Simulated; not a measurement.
# CH₇BN₂O: a spread of methods and bases, part 2 of 2

Gaussian basis; the settings change from run to run. Earlier steps stand in the parts before.

## (7) rPW86-PBE/ANO-RCC-VTZP

Options: charge -1, multiplicity 2, atoms shaken by 0.03 Å, finite nuclei, D4 dispersion, the search for lower states set to off.

in.yaml reads:

```yaml
crystal:
  periodic: [false, false, false]
  atoms:
    - {symbol: B, position_ang: [-0.709424, -0.356141, 0.015441]}
    - {symbol: C, position_ang: [0.650038, 0.290400, -0.537220]}
    - {symbol: N, position_ang: [-0.574456, -0.119674, 1.647663]}
    - {symbol: N, position_ang: [0.894455, 0.315375, -1.821894]}
    - {symbol: O, position_ang: [1.535691, 0.756602, 0.288074]}
    - {symbol: H, position_ang: [-1.755249, 0.293828, -0.367914]}
    - {symbol: H, position_ang: [-0.853262, -1.526001, -0.255429]}
    - {symbol: H, position_ang: [-1.221247, 0.405023, 2.023663]}
    - {symbol: H, position_ang: [-0.540782, -1.011349, 2.100332]}
    - {symbol: H, position_ang: [1.848201, 0.670286, -2.181722]}
    - {symbol: H, position_ang: [0.275222, -0.071116, -2.509515]}
    - {symbol: H, position_ang: [0.388544, 0.343301, 1.598693]}
basis:
  gaussian: {orbitals: ANO-RCC-VTZP, nuclear_model: gaussian}
total_charge: -1
magnetization: {spin_polarized: true, initial_magnetization: 1}
hamiltonian: {xc: {name: rPW86-PBE}, dispersion: d4}
scf: {lower_state_search: off}
output: {forces: true}
```

Command:

```
$ dft run in.yaml --threads 4 --pin off --events-out ev --progress --plain --max-ram 10444MiB
```

Log (excerpt; [...] marks lines left out):

```text
Functional definition: rPW86-PBE
  name "rPW86-PBE"
  cite "Murray, Lee & Langreth, J. Chem. Theory Comput. 5, 2754 (2009) doi:10.1021/ct900365q"
  cite "Perdew, Burke & Ernzerhof, Phys. Rev. Lett. 77, 3865 (1996) doi:10.1103/PhysRevLett.77.3865"
  parent pbe
[...]
1578 factors; their error is unknown
[...]
mean field -6876.12976872 eV, -252.6931081924 hartree, gradient 1.9e-6 eV, S^2 0.750440; 0 other end points of the search recorded, 0 dependent functions left out
[...]
reference -6876.12989325 eV, -252.6931127686 hartree; 21, 20 occupied and 227, 228 virtual orbitals, 1578 factors
Total energy: -6876.39801145 eV, -252.7029659308 hartree
Relativity: scalar
Atom 0 at    -0.709424    -0.356141     0.015441 Å, force    -1.706422     0.855317     0.128536 eV/Å
Atom 1 at     0.650038     0.290400    -0.537220 Å, force     0.876912     0.345349     2.640580 eV/Å
[...]
Atom 4 at     1.535691     0.756602     0.288074 Å, force    -1.081279    -0.472270    -0.850583 eV/Å
Atom 5 at    -1.755249     0.293828    -0.367914 Å, force     1.046521    -0.562595     0.214256 eV/Å
Atom 6 at    -0.853262    -1.526001    -0.255429 Å, force     0.146505    -0.013629     0.060091 eV/Å
Atom 7 at    -1.221247     0.405023     2.023663 Å, force    -4.364806     3.621885     2.652599 eV/Å
Atom 8 at    -0.540782    -1.011349     2.100332 Å, force     0.124297    -0.805488     0.839577 eV/Å
Atom 9 at     1.848201     0.670286    -2.181722 Å, force    -1.818669    -0.638424     0.687189 eV/Å
Atom 10 at     0.275222    -0.071116    -2.509515 Å, force    -0.409345    -0.236458    -0.296686 eV/Å
Atom 11 at     0.388544     0.343301     1.598693 Å, force    -0.457573    -0.183535     0.520793 eV/Å
Dipole moment:     0.419772     0.232673    -0.789093 e Å
Checks for a lower state left out: stability, starts, cluster_reference, orbital_swaps, neighbouring_geometries, increment
```

Run time: 11 s. Hardware: 4 threads of AMD EPYC 7B13, shared host.

Largest force 7.056 eV/Å, ⟨S²⟩ 0.750.

## (8) SPW92/def2-mTZVPP

Set apart from the defaults: a point charge of 1.00 e beside it, high accuracy.

in.yaml reads:

```yaml
crystal:
  periodic: [false, false, false]
  atoms:
    - {symbol: B, position_ang: [-0.726172, -0.352197, 0.008814]}
    - {symbol: C, position_ang: [0.668843, 0.277389, -0.515667]}
    - {symbol: N, position_ang: [-0.541991, -0.149370, 1.595842]}
    - {symbol: N, position_ang: [0.944627, 0.300588, -1.831397]}
    - {symbol: O, position_ang: [1.484035, 0.740705, 0.297914]}
    - {symbol: H, position_ang: [-1.685562, 0.281616, -0.370881]}
    - {symbol: H, position_ang: [-0.824869, -1.532607, -0.242081]}
    - {symbol: H, position_ang: [-1.237458, 0.453555, 2.016344]}
    - {symbol: H, position_ang: [-0.505399, -1.015659, 2.117785]}
    - {symbol: H, position_ang: [1.811550, 0.695713, -2.155942]}
    - {symbol: H, position_ang: [0.291891, -0.072200, -2.495637]}
    - {symbol: H, position_ang: [0.397606, 0.317365, 1.608905]}
basis:
  gaussian: {orbitals: def2-mTZVPP, point_charges: [{charge: 1.00, position_ang: [5.709, -0.689, 0.951]}]}
hamiltonian: {xc: {name: SPW92}}
accuracy: high
```

The command is unchanged.

Log:

```text
Functional definition: SPW92
  name "SPW92"
  cite "Dirac, Proc. Camb. Phil. Soc. 26, 376 (1930) doi:10.1017/S0305004100016108"
  cite "Slater, Phys. Rev. 81, 385 (1951) doi:10.1103/PhysRev.81.385"
  cite "Perdew & Wang, Phys. Rev. B 45, 13244 (1992) doi:10.1103/PhysRevB.45.13244"
  exchange = slater_x
  correlation = pw_c
3139 factors; integrals over basis functions are off by at most 7.0e-9 eV
mean field evaluation 1: about -6786.3734 eV, gradient 8.8e1 eV
mean field evaluation 2: about -6746.3722 eV, gradient 1.6e2 eV
mean field evaluation 4: about -6801.1363 eV, gradient 1.6e1 eV
mean field evaluation 8: about -6801.5832 eV, gradient 5.9e-1 eV
mean field evaluation 16: about -6801.5840 eV, gradient 1.1e-4 eV
mean field -6801.58396449 eV, -249.9536004159 hartree, gradient 5.5e-8 eV, S^2 0.000000; 0 other end points of the search recorded, 0 dependent functions left out
reference -6801.58396821 eV, -249.9536005524 hartree; 20, 20 occupied and 125, 125 virtual orbitals, 3139 factors
Total energy: -6801.58396821 eV, -249.9536005524 hartree
```

Run time: 2.7 s. Hardware: 4 threads of AMD EPYC 7B13, shared host; peak memory 0.55 GiB.

## (9) wPBEh/6-31G*

Set apart from the defaults: density fitting with cc-pVTZ-jkfit, a point charge of 0.50 e beside it, relativity set to scalar.

Edit in.yaml of step 8 so:

```diff
@@ -16,4 +16,4 @@
 basis:
-  gaussian: {orbitals: def2-mTZVPP, point_charges: [{charge: 1.00, position_ang: [5.709, -0.689, 0.951]}]}
-hamiltonian: {xc: {name: SPW92}}
-accuracy: high
+  gaussian: {orbitals: "6-31G*", fitting: {mean_field: cc-pVTZ-jkfit}, point_charges: [{charge: 0.50, position_ang: [6.593, 0.467, -0.512]}]}
+hamiltonian: {xc: {name: wPBEh}, pseudopotentials: {relativity: scalar}}
+output: {forces: true}
```

The command is unchanged.

Log (excerpt; [...] marks lines left out):

```text
Functional definition: wPBEh
  name "wPBEh"
  cite "Heyd, Scuseria & Ernzerhof, J. Chem. Phys. 118, 8207 (2003) doi:10.1063/1.1564060"
  cite "Krukau, Vydrov, Izmaylov & Scuseria, J. Chem. Phys. 125, 224106 (2006) doi:10.1063/1.2404663"
  cite "Heyd & Scuseria, J. Chem. Phys. 120, 7274 (2004) doi:10.1063/1.1668634"
  cite "Ernzerhof & Perdew, J. Chem. Phys. 109, 3313 (1998) doi:10.1063/1.476928"
  cite "Perdew, Burke & Ernzerhof, Phys. Rev. Lett. 77, 3865 (1996) doi:10.1103/PhysRevLett.77.3865"
  parent pbe
[...]
605 factors; integrals over basis functions are off by at most 1.4e-1 eV
605 factors; integrals over basis functions are off by at most 1.8e-7 eV
[...]
mean field -6851.61736123 eV, -251.7922938322 hartree, gradient 4.3e-5 eV, S^2 0.000000; 0 other end points of the search recorded, 0 dependent functions left out
[...]
Atom 2 at    -0.541991    -0.149370     1.595842 Å, force     0.097590     0.028756    -0.099903 eV/Å
Atom 3 at     0.944627     0.300588    -1.831397 Å, force     0.041800    -0.049243    -0.043712 eV/Å
Atom 4 at     1.484035     0.740705     0.297914 Å, force     0.535356     0.211896     0.267467 eV/Å
Atom 5 at    -1.685562     0.281616    -0.370881 Å, force    -0.017991     0.006809     0.001915 eV/Å
Atom 6 at    -0.824869    -1.532607    -0.242081 Å, force    -0.001498    -0.035736     0.005159 eV/Å
Atom 7 at    -1.237458     0.453555     2.016344 Å, force    -0.120803     0.095083     0.085588 eV/Å
Atom 8 at    -0.505399    -1.015659     2.117785 Å, force    -0.017042    -0.135840     0.103364 eV/Å
Atom 9 at     1.811550     0.695713    -2.155942 Å, force     0.063206     0.077710    -0.088604 eV/Å
Atom 10 at     0.291891    -0.072200    -2.495637 Å, force    -0.091966    -0.038239    -0.151368 eV/Å
Atom 11 at     0.397606     0.317365     1.608905 Å, force     0.000857     0.022237     0.082253 eV/Å
Dipole moment:    -0.302644    -0.114763     0.309792 e Å
```

It took 0.95 s on 4 threads of AMD EPYC 7B13, shared host.

Largest force 0.635 eV/Å, dipole 2.15 D.

## (10) wB97X-V/cc-pVTZ

This run has multiplicity 3, high accuracy.

Edit in.yaml of step 9 so:

```diff
@@ -16,4 +16,5 @@
 basis:
-  gaussian: {orbitals: "6-31G*", fitting: {mean_field: cc-pVTZ-jkfit}, point_charges: [{charge: 0.50, position_ang: [6.593, 0.467, -0.512]}]}
-hamiltonian: {xc: {name: wPBEh}, pseudopotentials: {relativity: scalar}}
-output: {forces: true}
+  gaussian: {orbitals: cc-pVTZ}
+magnetization: {spin_polarized: true, initial_magnetization: 2}
+hamiltonian: {xc: {name: wB97X-V}}
+accuracy: high
```

Same command.

Log (excerpt; [...] marks lines left out):

```text
Functional definition: wB97X-V
  name "wB97X-V"
  cite "Mardirossian & Head-Gordon, Phys. Chem. Chem. Phys. 16, 9904 (2014) doi:10.1039/C3CP54374A"
  cite "Becke, J. Chem. Phys. 107, 8554 (1997) doi:10.1063/1.475007"
  cite "Vydrov & Van Voorhis, J. Chem. Phys. 133, 244103 (2010) doi:10.1063/1.3521275"
[...]
      + integral(e_c_pw_opposite_spin*poly(b97_u_opposite, cos0, cos1)) + vv10(b, c)
4518 factors; integrals over basis functions are off by at most 2.9e-8 eV
476 factors; integrals over basis functions are off by at most 2.2e-9 eV
[...]
mean field -6850.80877906 eV, -251.7625789854 hartree, gradient 6.2e-8 eV, S^2 2.007344; 2 other end points of the search recorded, 0 dependent functions left out
reference -6850.80877888 eV, -251.7625789789 hartree; 21, 19 occupied and 227, 229 virtual orbitals, 4518 factors
Total energy: -6850.80877888 eV, -251.7625789789 hartree
```

Wall time 59 s (4 threads of AMD EPYC 7B13, shared host); peak memory 2.6 GiB.

⟨S²⟩ 2.007.

## (11) The runs in one table

| level | charge | multiplicity | geometry | functions | energy (eV) | time |
| --- | --- | --- | --- | --- | --- | --- |
| SVWN5/ANO-RCC-VTZP | 0 | 1 | relaxed | 248 | -6805.784 | 4.5 s |
| BHLYP/def2-TZVPD | 1 | 2 | relaxed | 251 | -6845.896 | 14 s |
| SVWN5/aug-pcseg-2 | 0 | 1 | relaxed | 391 | -6801.914 | 3.1 s |
| BHLYP/6-31G | 0 | 1 | relaxed | 59 | -6852.738 | 0.6 s |
| PBEsol/STO-3G | 0 | 1 | relaxed | 32 | -6730.770 | 0.35 s |
| rPW86-PBE/ANO-RCC-VTZP | -1 | 2 | shaken | 248 | -6876.398 | 11 s |
| SPW92/def2-mTZVPP | 0 | 1 | relaxed, point charge | 145 | -6801.584 | 2.7 s |
| wPBEh/6-31G* | 0 | 1 | relaxed, point charge | 89 | -6851.617 | 0.95 s |
| wB97X-V/cc-pVTZ | 0 | 3 | relaxed | 248 | -6850.809 | 59 s |

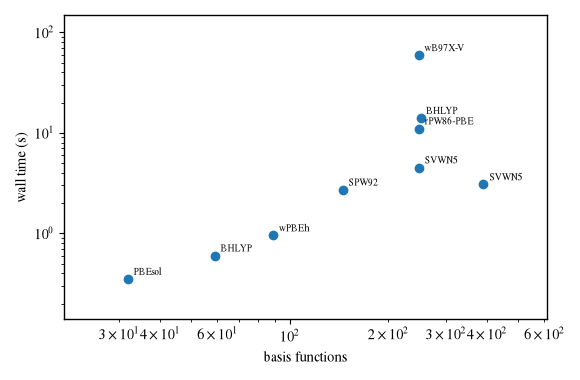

Wall time against the number of basis functions (shared host).

## (12) Results

This closing draws on all 2 parts.

```
                                         quantity                  value
                                             runs                      9
                                         quickest  PBEsol/STO-3G, 0.35 s
                                          slowest  wB97X-V/cc-pVTZ, 59 s
spread of total energies, same state and geometry               122.0 eV
                  dipole, same state and geometry         1.80 to 2.20 D
```

wB97X-V/cc-pVTZ took 169 times as long as PBEsol/STO-3G. The jobs differ in tasks and options as well as level. The totals spread over 122 eV; they can't be compared across methods or bases. At the PBE0-D4/def2-TZVP geometry and in the same state, runs without warnings or point charges leave forces up to 1.59 eV/Å (BHLYP/6-31G). At that geometry and state the dipole changes by 22 % between the lowest and highest value.
